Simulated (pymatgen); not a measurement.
# Diffraction lines of VClO

VClO is orthorhombic, space group Pmmn (No. 59). This is a computed pattern, not a measured one: kinematic X-ray intensities for Cu Kα₁ radiation (1.5406 Å) from 5° to 65°, with the atoms at rest and neutral spherical atoms. Lines under 1 % of the strongest are left out.

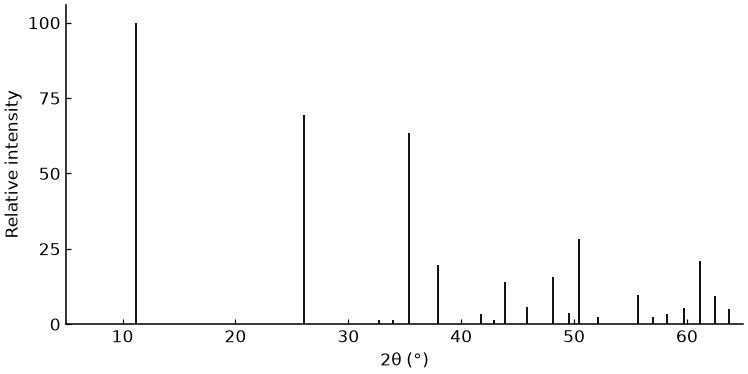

**Where would the line at 35.40° stand with Mo Kα radiation (0.71073 Å)?** The spacing stays at 2.534 Å, so sin θ = 0.71073 / (2 × 2.534) = 0.1402 and 2θ = 16.1°.

**What d belongs to the highest line, at 2θ = 11.18°?** d = λ / (2 sin θ) = 1.5406 / (2 × sin 5.590°) = 7.908 Å; the planes are (001).

Measured cost: 2.5 s on 1 thread of Arm Neoverse N1, shared host (pymatgen, X-ray powder pattern, VClO).
